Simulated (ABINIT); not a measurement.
System: Mg.

Input

```
# Pseudopotentials
pp_dirpath "./"
pseudos "Mg.GGA_PBE-JTH.xml"

# Structure
acell 3*1.0
rprim
     6.0033313985     0.0000000000     0.0000000000
    -3.0016656993     5.1990374984     0.0000000000
     0.0000000000     0.0000000000    19.4998231167
ntypat 1
znucl 12
natom 4
typat 1 1 1 1
xcart
     1.5884130830     0.9170707208     7.7391465075
     0.0000000000     0.0000000000     5.1594310050
    -0.0000000002     1.8341414420     2.5797155025
     0.0000000000     0.0000000000     0.0000000000 Angstrom

# Plane-wave basis
ecut 18.0
pawecutdg 36.0

# k points
kptopt 1
ngkpt 8 8 2
nshiftk 1
shiftk 0.0 0.0 0.0

# Exchange and correlation
ixc -497498
usekden 1
pawxcdev 0

# Bands and occupations
nband 24
occopt 3
tsmear 0.00183747

# SCF cycle
nstep 100
tolvrs 1.0e-7

# Output
iomode 3
prtwf 0
prteig 0
prtebands 0
enunit 2
prtden 1
prtvha 1
prtvclmb 1
prtpot 1
```

Launched as:

```sh
abinit run.abi > log 2>&1
```

Below, planes, directions and counts refer to the conventional cell (a = 3.18 Å, b = 3.18 Å, c = 10.32 Å, α = 90.00°, β = 90.00°, γ = 120.00°).

Space group P6₃/mmc; a structure from a database of computed crystals, not necessarily the ambient phase.

The calculation used ABINIT 10.8.3, ABINIT Kohn-Sham DFT of a periodic cell, r2SCAN, JTH PAW PBE v2.0.

> Predict the valence pseudo-density between the atoms.

Mg–Mg (3.18 Å): ρ is about 0.11 e/Å³ halfway.

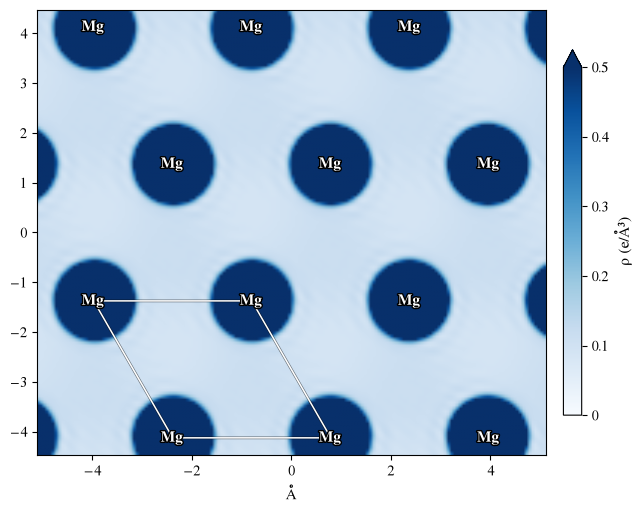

Computed valence pseudo-density on the (001) plane of the conventional cell. 

In a PAW calculation such maps are meaningful between the atoms, not at the nuclei.

Run time: the r2SCAN single point behind this (4 atoms in its input) took 1.7 min on one thread of Arm Neoverse V1. The host was shared with other jobs, which can slow a run.
